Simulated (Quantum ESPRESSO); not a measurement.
# ZnNi: parallel and opposed starts

Aim: find out which collinear order of ZnNi costs least.

Calculated with Quantum ESPRESSO 7.5; PBE; plane waves with GBRV 1.5 PBE potentials, no spin-orbit coupling.

The database entry behind the starting cell is an old determination (1936), so it need not match the best structure at ambient conditions.

## (1) Starting point

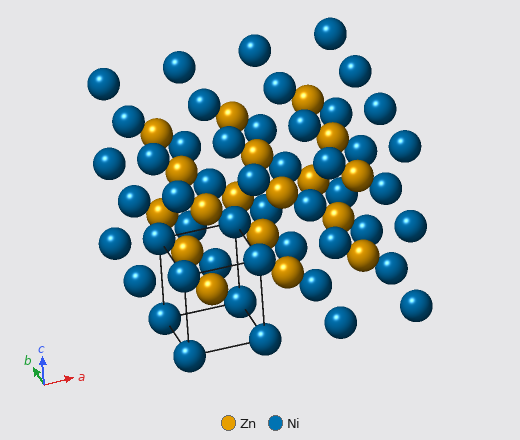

The starting structure, seen from a free direction (zinc orange, nickel blue). 3×3×2 cells are drawn. Some periodic images of atoms are drawn too.

The cell comes from the Crystallography Open Database.

## (2) Start 1: ferro +

The signs are those of the starting moments on the seeded atoms, the atoms that are given a moment.

File pw.in:

```
&CONTROL
  calculation = 'scf'
  prefix = 'pwscf'
  outdir = './tmp'
  pseudo_dir = './pseudo'
  disk_io = 'nowf'
/
&SYSTEM
  ibrav = 0
  nat = 2
  ntyp = 2
  ecutwfc = 40
  ecutrho = 280
  nbnd = 27
  occupations = 'smearing'
  smearing = 'fd'
  degauss = 0.00999582
  nspin = 2
  starting_magnetization(1) = 0
  starting_magnetization(2) = 0.0556
/
&ELECTRONS
  conv_thr = 4d-09
  electron_maxstep = 150
  mixing_beta = 0.3
/
ATOMIC_SPECIES
Zn     65.3800 zn_pbe_v1.uspp.F.UPF
Ni     58.6934 ni_pbe_v1.4.uspp.F.UPF
CELL_PARAMETERS bohr
   5.2046476227    0.0000000000    0.0000000000
   0.0000000000    5.2046476227    0.0000000000
   0.0000000000    0.0000000000    6.0735797645
ATOMIC_POSITIONS crystal
Zn      0.5000000000    0.5000000000    0.5000000000
Ni      0.0000000000    0.0000000000    0.0000000000
K_POINTS automatic
10 10 10 0 0 0
```

The run is started by

```console
> OMP_NUM_THREADS=1 mpirun -n 2 pw.x -nk 2 -in pw.in > pw.out
```

The log of the run:

```text
Program PWSCF v.7.5 starts

     Message from routine setup:
     using ibrav=0 with symmetry is DISCOURAGED, use correct ibrav instead

     K-points division:     npool     =       2
     Subspace diagonalization in iterative solution of the eigenvalue problem:

     G-vector sticks info
     --------------------
     sticks:   dense  smooth     PW     G-vecs:    dense   smooth      PW
     Sum         593     349    113                13049     5661    1095

     Using Slab Decomposition

     bravais-lattice index     =            0
     lattice parameter (alat)  =       5.2046  a.u.
     unit-cell volume          =     164.5233 (a.u.)^3
     number of atoms/cell      =            2
     number of atomic types    =            2
     number of electrons       =        38.00
     number of Kohn-Sham states=           27
     kinetic-energy cutoff     =      40.0000  Ry
     charge density cutoff     =     280.0000  Ry
     scf convergence threshold =      4.0E-09
     mixing beta               =       0.3000
     number of iterations used =            8  plain     mixing
     Exchange-correlation=  SLA  PW   PBX  PBC
                           (   1   4   3   4   0   0   0)

     celldm(1)=   5.204648  celldm(2)=   0.000000  celldm(3)=   0.000000
     celldm(4)=   0.000000  celldm(5)=   0.000000  celldm(6)=   0.000000

     crystal axes: (cart. coord. in units of alat)
               a(1) = (   1.000000   0.000000   0.000000 )
               a(2) = (   0.000000   1.000000   0.000000 )
               a(3) = (   0.000000   0.000000   1.166953 )

     reciprocal axes: (cart. coord. in units 2 pi/alat)
               b(1) = (  1.000000  0.000000  0.000000 )
               b(2) = (  0.000000  1.000000  0.000000 )
               b(3) = (  0.000000  0.000000  0.856932 )

     PseudoPot. # 1 for Zn read from file:
     zn_pbe_v1.uspp.F.UPF
     Pseudo is Ultrasoft, Zval = 20.0
     Generated by new atomic code, or converted to UPF format
     Using radial grid of  943 points,  6 beta functions with:
                l(1) =   0
                l(2) =   0
                l(3) =   1
                l(4) =   1
                l(5) =   2
                l(6) =   2
     Q(r) pseudized with  8 coefficients,  rinner =    1.100   1.100   1.100
                                                       1.100   1.100

     PseudoPot. # 2 for Ni read from file:
     ni_pbe_v1.4.uspp.F.UPF
     Pseudo is Ultrasoft + core correction, Zval = 18.0
     Generated by new atomic code, or converted to UPF format
     Using radial grid of  865 points,  6 beta functions with:
                l(1) =   0
                l(2) =   0
                l(3) =   1
                l(4) =   1
                l(5) =   2
                l(6) =   2
     Q(r) pseudized with 10 coefficients,  rinner =    0.980   0.980   0.980
                                                       0.980   0.980

     atomic species   valence    mass     pseudopotential
     Zn               20.00    65.38000     Zn( 1.00)
     Ni               18.00    58.69340     Ni( 1.00)

     Starting magnetic structure
     atomic species   magnetization
     Zn              0.000
     Ni              0.056

     16 Sym. Ops., with inversion, found

   Cartesian axes

     site n.     atom                  positions (alat units)
         1        Zn     tau(   1) = (   0.5000000   0.5000000   0.5834766  )
         2        Ni     tau(   2) = (   0.0000000   0.0000000   0.0000000  )

     number of k points=   126  Fermi-Dirac smearing, width (Ry)=  0.0100

     Number of k-points >= 100: set verbosity='high' to print them.

     Dense  grid:    13049 G-vectors     FFT dimensions: (  27,  27,  36)

     Smooth grid:     5661 G-vectors     FFT dimensions: (  24,  24,  25)

     Check: negative core charge=   -0.000011
     Generating pointlists ...
     new r_m :   0.3782 (alat units)  1.9682 (a.u.) for type    1
     new r_m :   0.3782 (alat units)  1.9682 (a.u.) for type    2

     Initial potential from superposition of free atoms

     starting charge      35.9999, renormalised to      38.0000
     Starting wfcs are   26 randomized atomic wfcs +    1 random wfcs

     Self-consistent Calculation

     iteration #  1     ecut=    40.00 Ry     beta= 0.30
     Davidson diagonalization with overlap
     ethr =  1.00E-02,  avg # of iterations =  4.7

     total energy              =    -793.78810664 Ry
     estimated scf accuracy    <      34.55498345 Ry

     total magnetization       =     0.35 Bohr mag/cell
     absolute magnetization    =     0.41 Bohr mag/cell

     iteration #  2     ecut=    40.00 Ry     beta= 0.30
     Davidson diagonalization with overlap
     ethr =  1.00E-02,  avg # of iterations =  3.0

     total energy              =    -803.32980206 Ry
     estimated scf accuracy    <      10.99377186 Ry

     total magnetization       =     0.65 Bohr mag/cell
     absolute magnetization    =     0.79 Bohr mag/cell

     iteration #  3     ecut=    40.00 Ry     beta= 0.30
     Davidson diagonalization with overlap
     ethr =  1.00E-02,  avg # of iterations =  2.0

     total energy              =    -804.62062611 Ry
     estimated scf accuracy    <       3.40846779 Ry

     total magnetization       =     0.03 Bohr mag/cell
     absolute magnetization    =     0.12 Bohr mag/cell

     [... further iterations left out ...]

     iteration # 11     ecut=    40.00 Ry     beta= 0.30
     Davidson diagonalization with overlap
     ethr =  9.18E-08,  avg # of iterations =  2.1

     total energy              =    -804.86823623 Ry
     estimated scf accuracy    <       0.00000931 Ry

     total magnetization       =    -0.00 Bohr mag/cell
     absolute magnetization    =     0.00 Bohr mag/cell

     iteration # 12     ecut=    40.00 Ry     beta= 0.30
     Davidson diagonalization with overlap
     ethr =  2.45E-08,  avg # of iterations =  2.0

     total energy              =    -804.86823855 Ry
     estimated scf accuracy    <       0.00000238 Ry

     total magnetization       =     0.00 Bohr mag/cell
     absolute magnetization    =     0.00 Bohr mag/cell

     iteration # 13     ecut=    40.00 Ry     beta= 0.30
     Davidson diagonalization with overlap
     ethr =  6.27E-09,  avg # of iterations =  2.0

     total energy              =    -804.86823893 Ry
     estimated scf accuracy    <       0.00000009 Ry

     total magnetization       =     0.00 Bohr mag/cell
     absolute magnetization    =     0.00 Bohr mag/cell

     iteration # 14     ecut=    40.00 Ry     beta= 0.30
     Davidson diagonalization with overlap
     ethr =  2.43E-10,  avg # of iterations =  2.0

     Magnetic moment per site  (integrated on atomic sphere of radius R)
     atom   1 (R=0.378)  charge= 18.5552  magn=  0.0000
     atom   2 (R=0.378)  charge= 16.7575  magn= -0.0000

     End of self-consistent calculation

     Number of k-points >= 100: set verbosity='high' to print the bands.

     the Fermi energy is    16.2388 ev

!    total energy              =    -804.86823899 Ry
     estimated scf accuracy    <          1.1E-09 Ry
     smearing contrib. (-TS)   =      -0.00362679 Ry
     internal energy E=F+TS    =    -804.86461220 Ry

     The total energy is F=E-TS. E is the sum of the following terms:
     one-electron contribution =    -534.78864530 Ry
     hartree contribution      =     287.92913871 Ry
     xc contribution           =     -77.83345978 Ry
     ewald contribution        =    -480.17164583 Ry

     total magnetization       =    -0.00 Bohr mag/cell
     absolute magnetization    =     0.00 Bohr mag/cell

     convergence has been achieved in  14 iterations

=------------------------------------------------------------------------------=
   JOB DONE.
=------------------------------------------------------------------------------=
```

Wall time 41 s (2 MPI ranks of Arm Neoverse V2, shared host); peak memory 0.22 GiB.

The spin moment in the atom's sphere vanishes on all atoms.

Numbers from this step:

* smearing term TS: 0.04934 eV
* magnetization: 0 μB
* absolute magnetization: 0 μB
* final state: non-magnetic

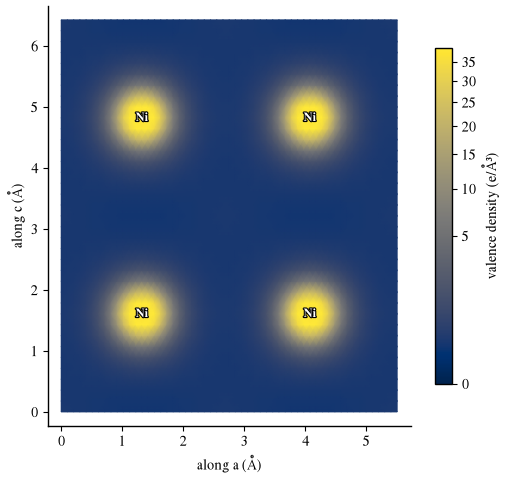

Valence density in the ac plane at fractional y = 0.000, with atoms of Ni within 0.2 Å of it. It is the smooth field of the valence electrons, not physical close to the nuclei. The map starts off the cell's origin, so that atoms lie inside it. The colour scale is stretched toward low values.

## (3) Run 2, typed as antiferro q=(1/2,1/2,1/2) +−

This order needs a doubled cell of 4 atoms. The wavevector q is in fractions of the reciprocal vectors of the crystal's primitive cell, as the cells of these inputs are built from it; moments change sign between cells as cos(2π q·R).

File pw.in:

```
&CONTROL
  calculation = 'scf'
  prefix = 'pwscf'
  outdir = './tmp'
  pseudo_dir = './pseudo'
  disk_io = 'nowf'
/
&SYSTEM
  ibrav = 0
  nat = 4
  ntyp = 3
  ecutwfc = 40
  ecutrho = 280
  nbnd = 48
  occupations = 'smearing'
  smearing = 'fd'
  degauss = 0.00999582
  nspin = 2
  starting_magnetization(1) = 0
  starting_magnetization(2) = 0.0556
  starting_magnetization(3) = -0.0556
/
&ELECTRONS
  conv_thr = 8d-09
  electron_maxstep = 150
  mixing_beta = 0.3
/
ATOMIC_SPECIES
Zn     65.3800 zn_pbe_v1.uspp.F.UPF
Ni1    58.6934 ni_pbe_v1.4.uspp.F.UPF
Ni2    58.6934 ni_pbe_v1.4.uspp.F.UPF
CELL_PARAMETERS bohr
  10.4092952453    0.0000000000    0.0000000000
   5.2046476227    5.2046476227    0.0000000000
   5.2046476227    0.0000000000    6.0735797645
ATOMIC_POSITIONS crystal
Zn      0.7500000000    0.5000000000    0.5000000000
Zn      0.2500000000    0.5000000000    0.5000000000
Ni1     0.0000000000    0.0000000000    0.0000000000
Ni2     0.5000000000    0.0000000000    0.0000000000
K_POINTS automatic
5 10 10 0 0 0
```

The log of the run:

```text
[banner, memory and clock lines left out]
Program PWSCF v.7.5 starts

     Message from routine setup:
     using ibrav=0 with symmetry is DISCOURAGED, use correct ibrav instead

     bravais-lattice index     =            0
     lattice parameter (alat)  =      10.4093  a.u.
     unit-cell volume          =     329.0466 (a.u.)^3
     number of atoms/cell      =            4
     number of atomic types    =            3
     number of electrons       =        76.00
     number of Kohn-Sham states=           48
     kinetic-energy cutoff     =      40.0000  Ry
     charge density cutoff     =     280.0000  Ry
     scf convergence threshold =      8.0E-09
     mixing beta               =       0.3000
     number of iterations used =            8  plain     mixing
     Exchange-correlation=  SLA  PW   PBX  PBC
                           (   1   4   3   4   0   0   0)

     celldm(1)=  10.409295  celldm(2)=   0.000000  celldm(3)=   0.000000
     celldm(4)=   0.000000  celldm(5)=   0.000000  celldm(6)=   0.000000

     crystal axes: (cart. coord. in units of alat)
               a(1) = (   1.000000   0.000000   0.000000 )
               a(2) = (   0.500000   0.500000   0.000000 )
               a(3) = (   0.500000   0.000000   0.583477 )

     reciprocal axes: (cart. coord. in units 2 pi/alat)
               b(1) = (  1.000000 -1.000000 -0.856932 )
               b(2) = (  0.000000  2.000000  0.000000 )
               b(3) = (  0.000000  0.000000  1.713865 )

     PseudoPot. # 1 for Zn read from file:
     zn_pbe_v1.uspp.F.UPF
     Pseudo is Ultrasoft, Zval = 20.0

     PseudoPot. # 2 for Ni read from file:
     ni_pbe_v1.4.uspp.F.UPF
     Pseudo is Ultrasoft + core correction, Zval = 18.0

     PseudoPot. # 3 for Ni read from file:
     ni_pbe_v1.4.uspp.F.UPF
     Pseudo is Ultrasoft + core correction, Zval = 18.0

     atomic species   valence    mass     pseudopotential
     Zn               20.00    65.38000     Zn( 1.00)
     Ni1              18.00    58.69340     Ni( 1.00)
     Ni2              18.00    58.69340     Ni( 1.00)

     Starting magnetic structure
     atomic species   magnetization
     Zn              0.000
     Ni1             0.056
     Ni2            -0.056

     16 Sym. Ops., with inversion, found

   Cartesian axes

     site n.     atom                  positions (alat units)
         1        Zn     tau(   1) = (   1.2500000   0.2500000   0.2917383  )
         2        Zn     tau(   2) = (   0.7500000   0.2500000   0.2917383  )
         3        Ni1    tau(   3) = (   0.0000000   0.0000000   0.0000000  )
         4        Ni2    tau(   4) = (   0.5000000   0.0000000   0.0000000  )

     number of k points=    63  Fermi-Dirac smearing, width (Ry)=  0.0100
                       cart. coord. in units 2pi/alat
        k(    1) = (   0.0000000   0.0000000   0.0000000), wk =   0.0020000
        k(    2) = (   0.0000000   0.0000000   0.1713865), wk =   0.0040000
        k(    3) = (   0.0000000   0.0000000   0.3427730), wk =   0.0040000
        k(    4) = (   0.0000000   0.0000000   0.5141595), wk =   0.0040000
        k(    5) = (   0.0000000   0.0000000   0.6855460), wk =   0.0040000
        [... 58 further k-points ...]

     Dense  grid:    26105 G-vectors     FFT dimensions: (  60,  40,  45)

     Smooth grid:    11269 G-vectors     FFT dimensions: (  45,  30,  36)

     Check: negative core charge=   -0.000012
     Generating pointlists ...
     new r_m :   0.1891 (alat units)  1.9682 (a.u.) for type    1
     new r_m :   0.1891 (alat units)  1.9682 (a.u.) for type    2
     new r_m :   0.1891 (alat units)  1.9682 (a.u.) for type    3

     Initial potential from superposition of free atoms

     starting charge      71.9997, renormalised to      76.0000
     Starting wfcs are   52 randomized atomic wfcs

     Self-consistent Calculation

     iteration #  1     ecut=    40.00 Ry     beta= 0.30
     Davidson diagonalization with overlap
     ethr =  1.00E-02,  avg # of iterations =  3.5

     total energy              =   -1588.01479593 Ry
     estimated scf accuracy    <      68.12915650 Ry

     total magnetization       =     0.00 Bohr mag/cell
     absolute magnetization    =     0.56 Bohr mag/cell

     iteration #  2     ecut=    40.00 Ry     beta= 0.30
     Davidson diagonalization with overlap
     ethr =  1.00E-02,  avg # of iterations =  3.0

     total energy              =   -1606.49233660 Ry
     estimated scf accuracy    <      22.59810117 Ry

     total magnetization       =    -0.00 Bohr mag/cell
     absolute magnetization    =     1.29 Bohr mag/cell

     [... further iterations left out ...]

     iteration # 15     ecut=    40.00 Ry     beta= 0.30
     Davidson diagonalization with overlap
     ethr =  3.72E-11,  avg # of iterations =  2.0

     total energy              =   -1609.73647802 Ry
     estimated scf accuracy    <       0.00000002 Ry

     total magnetization       =    -0.00 Bohr mag/cell
     absolute magnetization    =     0.00 Bohr mag/cell

     iteration # 16     ecut=    40.00 Ry     beta= 0.30
     Davidson diagonalization with overlap
     ethr =  3.26E-11,  avg # of iterations =  2.0

     Magnetic moment per site  (integrated on atomic sphere of radius R)
     atom   1 (R=0.189)  charge= 18.5555  magn=  0.0000
     atom   2 (R=0.189)  charge= 18.5555  magn=  0.0000
     atom   3 (R=0.189)  charge= 16.7576  magn= -0.0000
     atom   4 (R=0.189)  charge= 16.7576  magn= -0.0000

     End of self-consistent calculation

     Number of k-points >= 100: set verbosity='high' to print the bands.

     the Fermi energy is    16.2388 ev

!    total energy              =   -1609.73647803 Ry
     estimated scf accuracy    <          1.9E-10 Ry
     smearing contrib. (-TS)   =      -0.00725345 Ry
     internal energy E=F+TS    =   -1609.72922458 Ry

     The total energy is F=E-TS. E is the sum of the following terms:
     one-electron contribution =   -1069.57760438 Ry
     hartree contribution      =     575.85862976 Ry
     xc contribution           =    -155.66695830 Ry
     ewald contribution        =    -960.34329166 Ry

     total magnetization       =    -0.00 Bohr mag/cell
     absolute magnetization    =     0.00 Bohr mag/cell

     convergence has been achieved in  16 iterations
```

Wall time 2.4 min (2 MPI ranks); peak memory 0.36 GiB; 4.7 min of CPU time.

The spin moment in the atom's sphere vanishes on all atoms.

This step gave:

* smearing term TS: 0.09869 eV
* magnetization: 0 μB
* absolute magnetization: 0 μB
* final state: non-magnetic

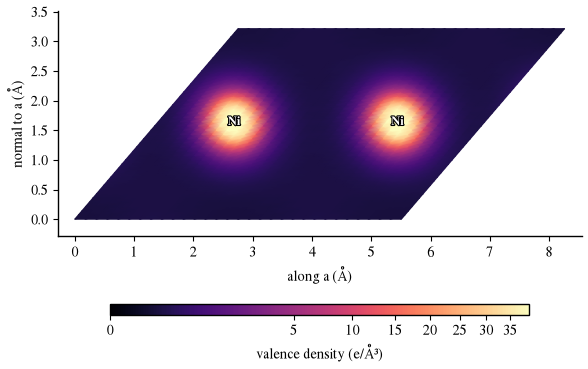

Valence density in the ac plane at fractional y = 0.000, with atoms of Ni within 0.2 Å of it. It is the smooth field of the valence electrons, not physical close to the nuclei. The map starts off the cell's origin, so that atoms lie inside it. The colour scale is stretched toward low values.

(Part 1 of 2 ends here.)

[Logs and program files are shortened in this print: banners, set-up blocks, solver, clock and traceback lines can be left out without a mark of their own.]

[Logs are printed without paths, hosts, clocks, repeated set-up lines and the standing remarks that a program may print on its own settings, such as how far it seeks lower states.]

[Hosts, paths, dates, database ids (printed as entryN), source tags and the programs' standing remarks are cut or masked in the printed files.]

[Where a cell is said to come from a database of computed structures, the database is the Materials Project.]
